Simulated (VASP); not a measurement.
# How the atoms sit in TaRu

TaRu, tetragonal, space group P4/mmm (No. 123), with a = 3.054 Å and c = 3.383 Å. Cell and atoms were relaxed with r²SCAN in VASP.

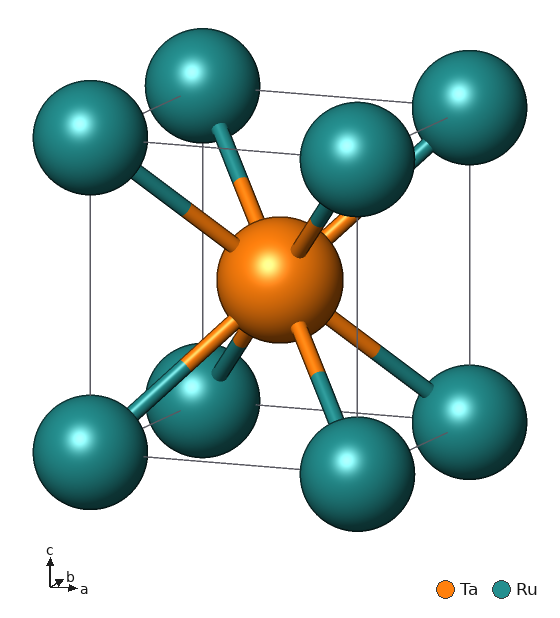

The picture shows more atoms than one cell owns: a corner is shared by eight cells, an edge by four and a face by two. That gives:

| element | place | drawn | share of each | atoms |
| --- | --- | --- | --- | --- |
| Ta | inside | 1 | 1 | 1 |
| Ru | at a corner | 8 | 1/8 | 1 |

So the cell holds 1 Ta and 1 Ru, which is one formula unit of TaRu.

Its volume is 31.55 Å³ and the atoms in it weigh 282.02 u, so the density is 282.02 × 1.6605 / 31.55 = 14.84 g/cm³.

Run time: 66 s on 2 MPI ranks of AMD EPYC 9R45 (Zen 5), shared host (VASP, cell relaxation, r2SCAN, TaRu, 2 atoms, k-mesh 7×7×7, cutoff 520 eV).
